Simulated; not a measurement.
# Charge states of V_H(1) in BeH₂

An H vacancy (V_H(1)) in BeH₂ (Ibam), in a supercell of 72 atoms. The total energies were computed with r²SCAN, at geometries from PBEsol. The number in brackets tells inequivalent sites apart, in the order of the run's input. Zero on the horizontal axis is the valence edge.

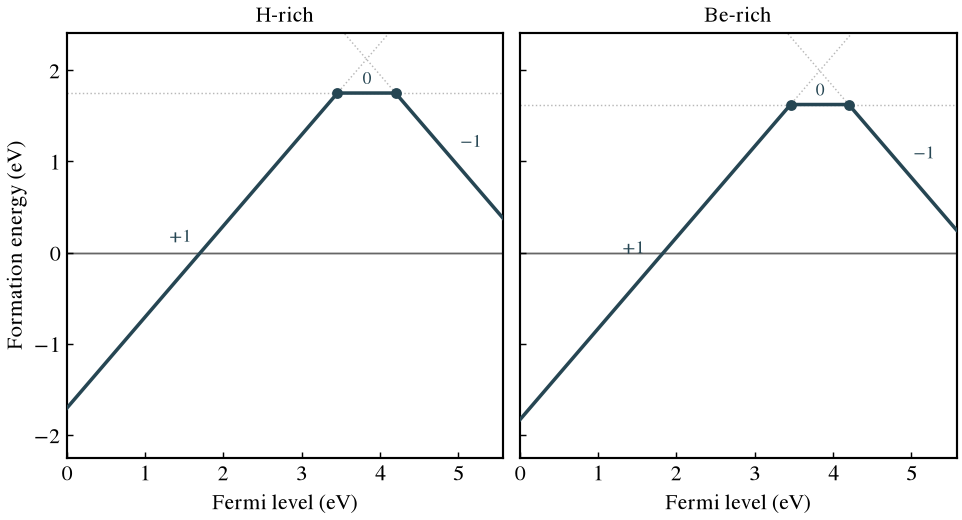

As the Fermi level rises through the gap, the lowest state goes +1 → 0 → −1. The transition levels are ε(+1/0) = 3.46 eV and ε(0/−1) = 4.20 eV above the valence edge. Going from H-rich to Be-rich conditions lowers all formation energies by 0.13 eV and leaves the transition levels where they are. Dotted lines continue the other charge states. Under H-rich and Be-rich conditions the energy falls below zero for some positions of the Fermi level, where the crystal would take up the defect by itself. Each limit is set by that element alone; where another compound of these elements is stable, the true range is narrower. Charge states from +1 to −1 were run. The corrections for finite cell size reach 0.48 eV. The gap is 5.58 eV in r²SCAN, as a rule still less than the measured one. Whether BeH₂ takes this structure at room conditions isn't tested here.

Measured cost of this study's runs, whether or not they are used above, all on 4 threads of Intel Xeon 6975P-C (Granite Rapids), shared host:

| run | level | formula | atoms | charge | k-mesh | cutoff | wall time |
| --- | --- | --- | --- | --- | --- | --- | --- |
| SCF | r2SCAN | Be24H47 | 71 | -1 | 1×1×1 | 500 eV | 7.4 s |
| SCF and fields at the nuclei | r2SCAN, spin-polarised | Be24H47 | 71 | 0 | 1×1×1 | 500 eV | 28 s |
| SCF | r2SCAN | Be24H47 | 71 | +1 | 1×1×1 | 500 eV | 7.3 s |
| SCF | r2SCAN | BeH2 | 72 | 0 | 1×1×1 | 500 eV | 5.1 s |
| SCF and bands | r2SCAN | BeH2 | 18 | 0 | 8×8×8 | 500 eV | 46 s |
| place-levels (post-processing) | r2SCAN | Be24H47 | 71 | 0 | – | – | 0.27 s |

Each time is that of one step. Some steps read the files of earlier runs, which need not all be listed here.
